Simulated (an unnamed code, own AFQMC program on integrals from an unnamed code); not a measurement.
# AlNH (doublet): AFQMC on the coupled-cluster ladder at angle Al1–N2–H3 = 130.8°, cc-pVDZ, part 2 of 2

unnamed code, Gaussian basis, and an in-house AFQMC program on its integrals; all values are calculated; cc-pVDZ, frozen cores. Earlier steps stand in the parts before.

## (9) CCSDT(Q) on UHF

in.yaml

```yaml
crystal:
  periodic: [false, false, false]
  atoms:
    - {symbol: Al, position_ang: [0.000000, 0.032676, 0.636525]}
    - {symbol: N, position_ang: [0.000000, -0.106661, -1.095305]}
    - {symbol: H, position_ang: [0.000000, 0.607486, -1.818390]}
basis:
  gaussian: {orbitals: cc-pVDZ}
magnetization: {spin_polarized: true, initial_magnetization: 1}
correlation: {method: ccsdt_q, electrons: outside_noble_gas}
```

Started as:

```
$ dft run in.yaml --threads 1 --pin off --events-out ev --progress --plain --max-ram 1382MiB
```

The log of the run:

```text
Functional definition: HF
  name "HF"
  cite "Fock, Z. Phys. 61, 126 (1930) doi:10.1007/BF01340294"
  parent pbe
  exchange = exact_x
  correlation = 0
685 factors; integrals over basis functions are off by at most 1.2e-7 eV
mean field evaluation 1: about -8072.7335 eV, gradient 3.1e1 eV
mean field evaluation 2: about -8072.7359 eV, gradient 3.1e1 eV
mean field evaluation 4: about -8078.1115 eV, gradient 3.1e0 eV
mean field evaluation 8: about -8078.9830 eV, gradient 8.8e-1 eV
mean field evaluation 16: about -8079.0483 eV, gradient 2.2e-6 eV
mean field evaluation 32: about -8072.7346 eV, gradient 3.1e1 eV
mean field evaluation 64: about -8079.0457 eV, gradient 3.4e-2 eV
mean field evaluation 96: about -8079.0559 eV, gradient 1.4e-3 eV
mean field evaluation 128: about -8074.8474 eV, gradient 1.6e1 eV
mean field evaluation 160: about -8079.0595 eV, gradient 1.7e0 eV
mean field evaluation 192: about -8079.0413 eV, gradient 6.7e-1 eV
mean field evaluation 224: about -8079.0559 eV, gradient 3.5e-4 eV
mean field evaluation 256: about -8079.0636 eV, gradient 1.6e0 eV
mean field evaluation 288: about -8079.0705 eV, gradient 7.5e-2 eV
mean field evaluation 320: about -8078.0424 eV, gradient 4.8e-2 eV
mean field evaluation 352: about -8077.9679 eV, gradient 3.4e-1 eV
mean field evaluation 384: about -8079.0558 eV, gradient 2.0e-2 eV
mean field evaluation 416: about -8076.8599 eV, gradient 2.3e-1 eV
mean field evaluation 448: about -8075.6094 eV, gradient 8.8e-2 eV
mean field evaluation 480: about -8075.5378 eV, gradient 2.6e-3 eV
mean field evaluation 512: about -8077.4814 eV, gradient 2.4e0 eV
mean field evaluation 544: about -8077.7570 eV, gradient 8.8e-3 eV
mean field evaluation 576: about -8077.7571 eV, gradient 3.1e-3 eV
mean field evaluation 608: about -8076.2966 eV, gradient 2.3e-3 eV
mean field evaluation 640: about -8073.5039 eV, gradient 1.2e0 eV
mean field evaluation 672: about -8073.6810 eV, gradient 2.5e0 eV
mean field evaluation 704: about -8073.7248 eV, gradient 9.8e-2 eV
mean field evaluation 736: about -8072.9654 eV, gradient 2.1e-3 eV
mean field evaluation 768: about -8079.0458 eV, gradient 2.1e-2 eV
mean field evaluation 800: about -8079.0306 eV, gradient 2.7e-1 eV
mean field evaluation 832: about -8073.4357 eV, gradient 3.6e0 eV
mean field evaluation 864: about -8076.8169 eV, gradient 4.0e-4 eV
mean field evaluation 896: about -8075.5378 eV, gradient 3.8e-3 eV
mean field evaluation 928: about -8076.8384 eV, gradient 1.7e0 eV
mean field evaluation 960: about -8072.8746 eV, gradient 1.2e1 eV
mean field evaluation 992: about -8077.7572 eV, gradient 1.1e-2 eV
mean field evaluation 1024: about -8077.7571 eV, gradient 3.1e-3 eV
mean field evaluation 1056: about -8069.6992 eV, gradient 2.0e1 eV
mean field evaluation 1088: about -8077.7585 eV, gradient 6.5e-2 eV
mean field evaluation 1120: about -8076.8611 eV, gradient 1.5e-6 eV
mean field -8079.09024527 eV, -296.9010903096 hartree, gradient 2.6e-6 eV, S^2 0.932094; 23 other end points of the search recorded, 0 dependent functions left out
determinant -8079.09024527 eV, -296.9010903096 hartree, with singles and doubles -8084.72042778 eV, -297.1079957006 hartree
determinant -8079.05589922 eV, -296.8998281156 hartree, with singles and doubles -8084.67044235 eV, -297.1061587698 hartree
determinant -8079.04834510 eV, -296.8995505068 hartree, with singles and doubles -8084.80253385 eV, -297.1110130428 hartree
determinant -8078.04274283 eV, -296.8625953048 hartree, with singles and doubles -8084.31440850 eV, -297.0930747671 hartree
determinant -8077.97067338 eV, -296.8599468014 hartree, with singles and doubles -8084.56760403 eV, -297.1023795313 hartree
determinant -8076.86106842 eV, -296.8191695712 hartree, with singles and doubles -8081.65823491 eV, -296.9954621882 hartree
determinant -8076.81691897 eV, -296.8175471089 hartree, with singles and doubles -8083.19987219 eV, -297.0521163132 hartree
determinant -8076.29661907 eV, -296.7984264405 hartree, with singles and doubles -8081.11224171 eV, -296.9753973083 hartree
determinant -8075.61006337 eV, -296.7731959836 hartree, with singles and doubles -8081.22985960 eV, -296.9797196860 hartree
determinant -8079.09024527 eV, -296.9010903096 hartree, with singles and doubles -8084.79066201 eV, -297.1105767610 hartree
determinant -8079.05589922 eV, -296.8998281156 hartree, with singles and doubles -8084.67120110 eV, -297.1061866533 hartree
determinant -8079.04834510 eV, -296.8995505068 hartree, with singles and doubles -8084.83654089 eV, -297.1122627787 hartree
determinant -8078.04274283 eV, -296.8625953048 hartree, with singles and doubles -8084.52749104 eV, -297.1009054063 hartree
determinant -8077.97067338 eV, -296.8599468014 hartree, with singles and doubles -8084.66363080 eV, -297.1059084500 hartree
6 core orbitals not correlated: weight in the atoms' cores, before any rotation towards them, 1.000 or more for the frozen orbitals, at most 0.000 for the correlated occupied ones
reference -8079.04834510 eV, -296.8995505068 hartree; 5, 4 occupied and 26, 27 virtual orbitals, 685 factors
second order -4.85961925 eV of doubles, -0.00000000 eV of singles
cycle   1  -5.27688294 eV  change   -4.2e-1 eV  update   9.9e-2
cycle   2  -5.61187445 eV  change   -3.3e-1 eV  update   5.6e-2
cycle   3  -5.89379567 eV  change   -2.8e-1 eV  update   4.6e-2
cycle   4  -5.91765472 eV  change   -2.4e-2 eV  update   2.8e-2
cycle   5  -5.94652935 eV  change   -2.9e-2 eV  update   2.1e-2
cycle   6  -5.98897695 eV  change   -4.2e-2 eV  update   1.6e-2
cycle   7  -6.00744552 eV  change   -1.8e-2 eV  update   1.3e-2
cycle   8  -6.03626249 eV  change   -2.9e-2 eV  update   9.6e-3
cycle   9  -6.05253979 eV  change   -1.6e-2 eV  update   5.2e-3
cycle  10  -6.05154134 eV  change    1.0e-3 eV  update   3.0e-3
cycle  11  -6.05922934 eV  change   -7.7e-3 eV  update   1.7e-3
cycle  12  -6.05842625 eV  change    8.0e-4 eV  update   7.7e-4
cycle  13  -6.05916627 eV  change   -7.4e-4 eV  update   4.7e-4
cycle  14  -6.05942819 eV  change   -2.6e-4 eV  update   2.6e-4
cycle  15  -6.05943575 eV  change   -7.6e-6 eV  update   1.7e-4
cycle  16  -6.05928357 eV  change    1.5e-4 eV  update   1.1e-4
cycle  17  -6.05919945 eV  change    8.4e-5 eV  update   7.7e-5
cycle  18  -6.05911625 eV  change    8.3e-5 eV  update   5.0e-5
cycle  19  -6.05910193 eV  change    1.4e-5 eV  update   2.8e-5
cycle  20  -6.05911601 eV  change   -1.4e-5 eV  update   1.4e-5
cycle  21  -6.05911880 eV  change   -2.8e-6 eV  update   7.4e-6
cycle  22  -6.05912160 eV  change   -2.8e-6 eV  update   4.9e-6
cycle  23  -6.05912260 eV  change   -1.0e-6 eV  update   2.6e-6
cycle  24  -6.05912183 eV  change    7.7e-7 eV  update   1.4e-6
cycle  25  -6.05912221 eV  change   -3.8e-7 eV  update   9.7e-7
cycle  26  -6.05912303 eV  change   -8.2e-7 eV  update   7.5e-7
cycle  27  -6.05912378 eV  change   -7.5e-7 eV  update   5.7e-7
cycle  28  -6.05912484 eV  change   -1.1e-6 eV  update   4.2e-7
cycle  29  -6.05912535 eV  change   -5.2e-7 eV  update   2.9e-7
cycle  30  -6.05912564 eV  change   -2.9e-7 eV  update   2.0e-7
perturbative correction -0.03352761 eV, -0.0012321170 hartree
Total energy: -8085.14099835 eV, -297.1234513841 hartree
```

Wall time 27 s (1 thread of Intel Xeon Platinum 8259CL at 2.50GHz (Skylake/Cascade Lake), shared host).

From the report: ⟨S²⟩ of the determinant 0.959 (pure doublet: 0.75); correlation -6.0927 eV; T1 0.086; largest double amplitude 0.11.

## (10) Phaseless AFQMC, CISD trial on UHF

It reads the integrals that the CCSD(T) run on this determinant wrote.

Started as:

```
$ afqmc ham --method phaseless --trial cisd --walkers 60 --populations 1 --least-time 40 --time-step 0.005 --steps-per-block 50 --equilibration-blocks 28 --max-blocks 300 --target-error 0.00036 --factor-cut 1e-05 --start spin_pure --seed 2590 --release-times 0.24,0.51,0.99,1.62,2.4 --release-step 0.03 --release-every 4 --taylor-order 6
```

The log of the run:

```text
orbitals 31  electrons 5 4  factors 227 of 362
reference energy -296.89954755 Eh
CCSD correlation -0.21271178 Eh in 18 cycles, weight of the determinant in the CISD state 0.7973
energy of the start -297.102796 Eh
 block  time / (1/Eh)  mean weight  energy / Eh
     1     0.250  0.9996  -297.106447
     2     0.500  1.0002  -297.109412
     3     0.750  1.0014  -297.111922
     4     1.000  1.0002  -297.110340
     5     1.250  1.0017  -297.116149
     6     1.500  0.9998  -297.112624
     7     1.750  1.0001  -297.127840
     8     2.000  0.9991  -297.125531
     9     2.250  0.9990  -297.124758
    10     2.500  0.9990  -297.121357
    17     4.250  1.0024  -297.125700
    25     6.250  1.0014  -297.123422
    33     8.250  1.0030  -297.120030
    41    10.250  1.0003  -297.117294
    49    12.250  1.0020  -297.136819
    57    14.250  1.0001  -297.118537
    65    16.250  1.0008  -297.115974
    73    18.250  1.0008  -297.123248
    81    20.250  0.9992  -297.113564
    89    22.250  0.9997  -297.118758
    97    24.250  1.0020  -297.122437
   105    26.250  0.9973  -297.129380
   113    28.250  1.0018  -297.119870
   121    30.250  1.0002  -297.113488
   129    32.250  1.0022  -297.113888
   137    34.250  1.0008  -297.137296
   145    36.250  1.0020  -297.122157
   153    38.250  0.9990  -297.110368
   161    40.250  0.9972  -297.120359
   169    42.250  1.0027  -297.130453
   177    44.250  0.9987  -297.113221
   185    46.250  0.9980  -297.121453
   193    48.250  0.9988  -297.124204
   201    50.250  1.0004  -297.121564
   209    52.250  1.0016  -297.115466
   217    54.250  0.9999  -297.120101
   225    56.250  0.9992  -297.135576
   233    58.250  1.0004  -297.118867
   241    60.250  0.9998  -297.116032
   249    62.250  0.9997  -297.120262
   257    64.250  1.0019  -297.112748
   265    66.250  0.9991  -297.119070
   273    68.250  1.0008  -297.123155
   281    70.250  0.9994  -297.112997
   289    72.250  1.0002  -297.125669
   297    74.250  0.9995  -297.126072
   305    76.250  1.0002  -297.116123
   313    78.250  1.0003  -297.113993
   321    80.250  1.0002  -297.119571
blocks merged  error / Eh  count
     1  0.000381  300
     2  0.000476  150
     4  0.000557  75
     8  0.000652  37
    16  0.000615  18
    32  0.000684  9
released: time / (1/Eh)  energy / Eh  error  mean overlap
  0.24  -297.121035  0.000613  0.9995
  0.51  -297.121844  0.000554  0.9950
  0.99  -297.122287  0.000746  0.9863
  1.62  -297.121600  0.000772  0.9951
  2.40  -297.122189  0.000908  0.9918
energy -297.120895 +/- 0.000652 Eh
```

Hardware: 1 thread of Intel Xeon Platinum 8259CL at 2.50GHz (Skylake/Cascade Lake), shared host.

Energy -8085.0714 ± 0.0177 eV. Caveats: constraint bias not in the error; error above the target.

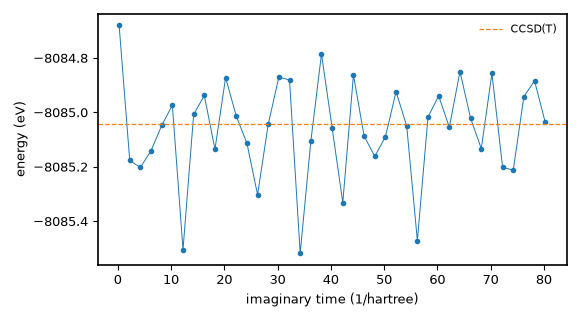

Block energies along the walk.

## (11) Phaseless AFQMC, single-determinant trial on UHF

It reads the integrals that the CCSD(T) run on this determinant wrote.

Started as:

```
$ afqmc ham --method phaseless --trial hf --walkers 120 --populations 1 --least-time 40 --time-step 0.005 --steps-per-block 20 --equilibration-blocks 112 --max-blocks 600 --target-error 0.00108 --factor-cut 1e-05 --start spin_pure --seed 4465 --taylor-order 6
```

The log of the run:

```text
orbitals 31  electrons 5 4  factors 227 of 362
reference energy -296.89954755 Eh
CCSD correlation -0.21271178 Eh in 18 cycles, weight of the determinant in the CISD state 0.7973
energy of the start -296.902886 Eh
 block  time / (1/Eh)  mean weight  energy / Eh
     1     0.100  1.0009  -296.954197
     2     0.200  0.9997  -296.988318
     3     0.300  1.0023  -297.003711
     4     0.400  1.0017  -297.036690
     5     0.500  1.0017  -297.056377
     6     0.600  0.9999  -297.062534
     7     0.700  1.0018  -297.081112
     8     0.800  1.0021  -297.076251
     9     0.900  0.9988  -297.061979
    10     1.000  0.9998  -297.060755
    18     1.800  1.0020  -297.099060
    35     3.500  0.9996  -297.122710
    52     5.200  1.0012  -297.118453
    69     6.900  0.9996  -297.089115
    86     8.600  0.9988  -297.127468
   103    10.300  1.0000  -297.136574
   120    12.000  0.9977  -297.106526
   137    13.700  1.0014  -297.122271
   154    15.400  1.0008  -297.089167
   171    17.100  0.9988  -297.109256
   188    18.800  1.0014  -297.132204
   205    20.500  0.9992  -297.117656
   222    22.200  0.9986  -297.102077
   239    23.900  1.0013  -297.113615
   256    25.600  1.0016  -297.137817
   273    27.300  1.0002  -297.121234
   290    29.000  1.0004  -297.100603
   307    30.700  0.9997  -297.113585
   324    32.400  0.9996  -297.133920
   341    34.100  0.9985  -297.108068
   358    35.800  1.0005  -297.116057
   375    37.500  1.0015  -297.119059
   392    39.200  0.9994  -297.096384
   409    40.900  1.0012  -297.136396
   426    42.600  1.0000  -297.098508
   443    44.300  0.9989  -297.071659
   460    46.000  1.0018  -297.076519
   477    47.700  0.9990  -297.109570
   494    49.400  1.0000  -297.104181
   511    51.100  0.9993  -297.118123
   528    52.800  1.0004  -297.124524
   545    54.500  0.9986  -297.087951
   562    56.200  1.0004  -297.112774
   579    57.900  1.0000  -297.113861
   596    59.600  1.0010  -297.112035
   613    61.300  1.0002  -297.124211
   630    63.000  1.0015  -297.149623
   647    64.700  0.9982  -297.166220
   664    66.400  0.9997  -297.132765
   681    68.100  0.9988  -297.152337
   698    69.800  0.9992  -297.105135
blocks merged  error / Eh  count
     1  0.000720  600
     2  0.000942  300
     4  0.001189  150
     8  0.001345  75
    16  0.001526  37
    32  0.001733  18
    64  0.001954  9
energy -297.117303 +/- 0.001733 Eh
```

Energy -8084.9737 ± 0.0472 eV. Caveats: constraint bias not in the error; error above the target.

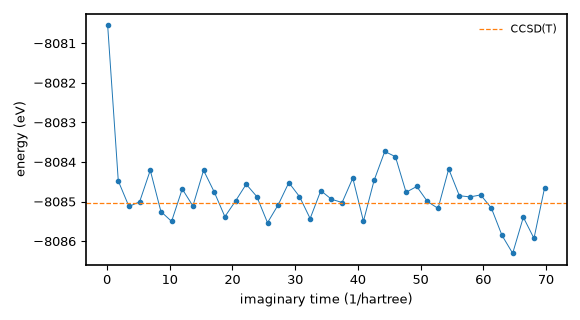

Block energies along the walk.

## (12) Phaseless AFQMC, CID trial on UHF (settings varied)

It reads the integrals that the CCSD(T) run on this determinant wrote.

Started as:

```
$ afqmc ham --method phaseless --trial cid --walkers 2 --populations 1 --least-time 40 --time-step 0.02 --steps-per-block 5 --equilibration-blocks 100 --max-blocks 600 --target-error 0.00072 --factor-cut 1e-06 --start determinant --seed 8867 --taylor-order 6
```

The log of the run:

```text
orbitals 31  electrons 5 4  factors 263 of 362
reference energy -296.89954755 Eh
CCSD correlation -0.21271188 Eh in 18 cycles, weight of the determinant in the CISD state 0.7973
energy of the start -297.110826 Eh
 block  time / (1/Eh)  mean weight  energy / Eh
     1     0.100  1.0167  -297.108508
     2     0.200  1.0363  -297.108831
     3     0.300  0.9616  -297.104347
     4     0.400  0.9713  -297.105941
     5     0.500  1.0268  -297.110851
     6     0.600  1.0094  -297.109629
     7     0.700  1.0068  -297.103402
     8     0.800  1.0270  -297.109360
     9     0.900  0.9707  -297.098010
    10     1.000  1.0077  -297.107652
    18     1.800  0.9913  -297.080807
    35     3.500  0.9536  -297.111071
    52     5.200  1.0025  -297.120884
    69     6.900  1.0015  -297.187869
    86     8.600  1.0557  -297.101783
   103    10.300  1.0170  -297.100923
   120    12.000  0.9998  -297.145663
   137    13.700  0.9831  -297.113852
   154    15.400  1.0244  -297.148574
   171    17.100  1.0316  -297.096889
   188    18.800  1.0004  -297.137437
   205    20.500  0.9944  -297.173428
   222    22.200  0.9811  -297.200373
   239    23.900  1.0064  -297.172021
   256    25.600  1.0461  -297.157834
   273    27.300  1.0413  -297.103842
   290    29.000  1.0367  -297.123410
   307    30.700  1.0051  -297.093348
   324    32.400  1.0447  -297.089937
   341    34.100  0.9601  -297.107881
   358    35.800  1.0388  -297.204656
   375    37.500  0.9991  -297.120086
   392    39.200  1.0155  -297.139448
   409    40.900  1.0274  -297.093168
   426    42.600  1.0014  -297.114728
   443    44.300  0.9433  -297.129743
   460    46.000  1.0032  -297.156720
   477    47.700  1.0295  -297.123507
   494    49.400  0.9722  -297.113854
   511    51.100  1.0079  -297.074337
   528    52.800  1.0528  -297.125371
   545    54.500  1.0331  -297.096739
   562    56.200  1.0236  -297.104976
   579    57.900  0.9656  -297.141526
   596    59.600  0.9973  -297.120504
   613    61.300  1.0118  -297.095487
   630    63.000  1.0325  -297.105074
   647    64.700  0.9685  -297.093432
   664    66.400  0.9950  -297.138913
   681    68.100  0.9807  -297.141705
   698    69.800  0.9886  -297.080552
blocks merged  error / Eh  count
     1  0.001281  600
     2  0.001683  300
     4  0.002206  150
     8  0.002803  75
    16  0.003387  37
    32  0.003935  18
    64  0.004095  9
energy -297.123682 +/- 0.003935 Eh
```

Energy -8085.1473 ± 0.1071 eV. The run doesn't count as converged. Caveats: constraint bias not in the error; error above the target.

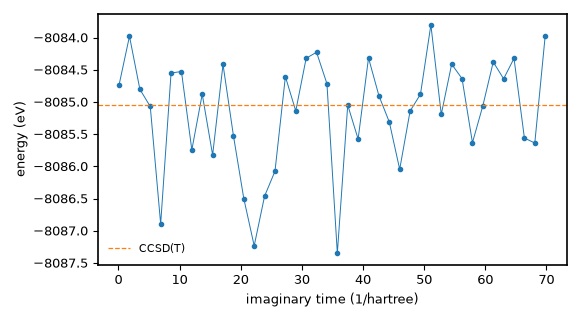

Block energies along the walk.

## (13) All levels side by side

On the UHF determinant, counted from CCSDT(Q) (a yardstick, not exact):

```csv
level,energy (eV),from CCSDT(Q) (meV),statistical error (meV)
HF,-8079.0483,+6092.7,
MP2,-8083.9079,+1233.1,
CCSD,-8084.8365,+304.5,
CCSD(T),-8085.0423,+98.7,
CCSDT(Q),-8085.1410,0.0,
"Phaseless AFQMC, CISD trial, step 0.005, 60 walkers",-8085.0714,+69.6,17.7
"Phaseless AFQMC, single-determinant trial, step 0.005, 120 walkers",-8084.9737,+167.3,47.2
```

The functionals' totals stand on their own zeros and serve differences with other points: PBE -8095.690 eV; r2SCAN -8099.540 eV; PBE0 -8096.189 eV; B3LYP -8101.706 eV; wB97M-V -8100.131 eV; B2PLYP -8096.355 eV.

## (14) Outcome

This closing draws on all 2 parts.

| quantity | value |
| --- | --- |
| CCSD(T) on UHF from CCSDT(Q) | +98.7 meV |
| Phaseless AFQMC, CISD trial on UHF from CCSDT(Q) | +69.6 ± 17.7 meV |
| Phaseless AFQMC, single-determinant trial on UHF from CCSDT(Q) | +167.3 ± 47.2 meV |

What this shows: On UHF the phaseless walk with the CISD trial lies +69.6 meV from CCSDT(Q), 4 times its error bar. Error bars are statistical and leave out the constraint, the time step and what remains of the start.
